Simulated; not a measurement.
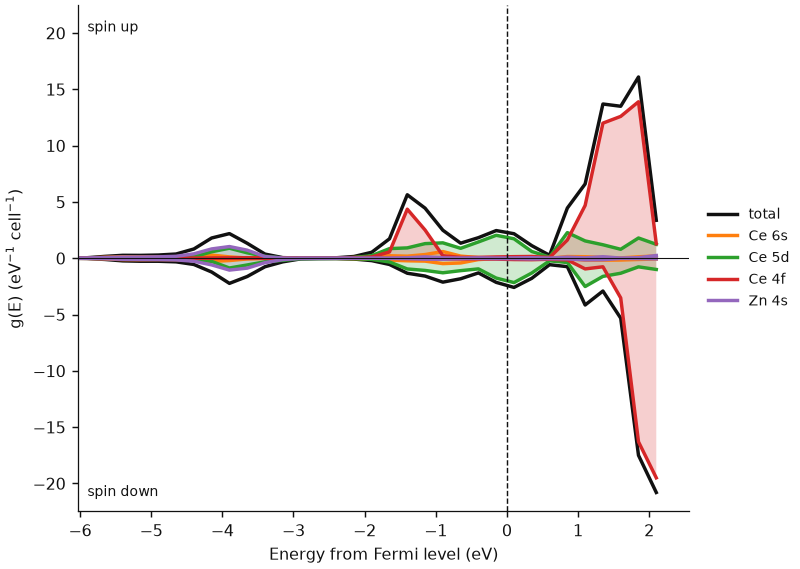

Density of states of CeZn, space group Pm-3m, 4 atoms in the cell, a database entry, rescaled. Level of theory: DFT with PBE, PAW plane waves, Ueff = 2.4 eV on Ce f, spin-polarised, 6×6×3 k mesh, 420 eV cutoff, Fermi-Dirac smearing of 0.1 eV. Energies are counted from the Fermi level. The partial curves are projected on Löwdin-orthogonalised atomic shells. Spin-down states are drawn negative.

It is a metal. The density of states at the Fermi level is about 4.7 per eV and cell (mean within 0.25 eV), or 1.2 per atom. By projected weight, the states within 0.3 eV of the Fermi level are Ce 5d almost alone. At the Fermi level spin up gives about 2.3 and spin down about 2.4 states per eV, a polarisation (up − down)/(up + down) of about 0.0. The two spin channels differ: the cell has a net moment of 2.3 μB, with spin up in the majority.

The run may have settled in a state above the lowest, so this need not be the ground state.

Run time: the run behind this (4 atoms in its input) took 33 s of wall time on one thread of Intel Xeon Platinum 8488C (Sapphire Rapids). The host was shared with other jobs. The program was a development build.
